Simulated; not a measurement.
# Phonons of TiSe₂

TiSe₂ in the trigonal space group P3̄m1, with a = 3.543 Å and c = 6.748 Å. Frequencies computed with PBE by linear response on a 3 × 3 × 2 mesh of wavevectors (a plane-wave cutoff of 420 eV and 9 × 9 × 4 k-points), at the computed lattice constants. The density of states beside it is slightly smoothed.

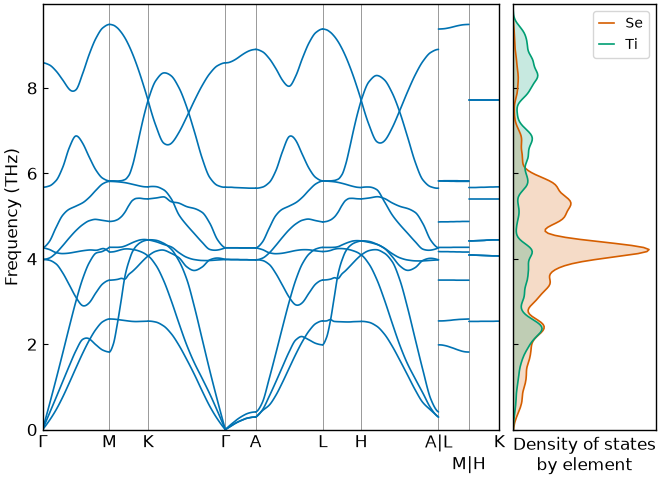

The primitive cell holds three atoms, which makes nine branches: three acoustic ones and six optical ones. The top of the dispersion is 9.49 THz, reached at M. Half of the modes lie below 4.29 THz, and the density of states is highest near 4.23 THz. Along Γ–A, for example, the two lowest branches coincide: they are the transverse acoustic pair, which reaches 0.29 THz at A. At 300 K the thermal energy kT corresponds to 6.25 THz; the harmonic heat capacity then reaches 95 % of the classical 3R per mole of atoms. The zero-point energy comes to 28.3 meV per atom.

Its layers are held together partly by dispersion forces, which PBE leaves out, so spacings and soft modes between them are uncertain. Below a transition temperature real TiSe₂ is distorted by a charge-density wave; this is the undistorted cell.

Run time: 4.4 min on 8 threads of Arm Neoverse V2, shared host (DFPT phonons and electron-phonon coupling, PBE, TiSe2, 3 atoms, k-mesh 9×9×4, cutoff 420 eV, q-mesh 3×3×2, dense mesh 18×18×8).
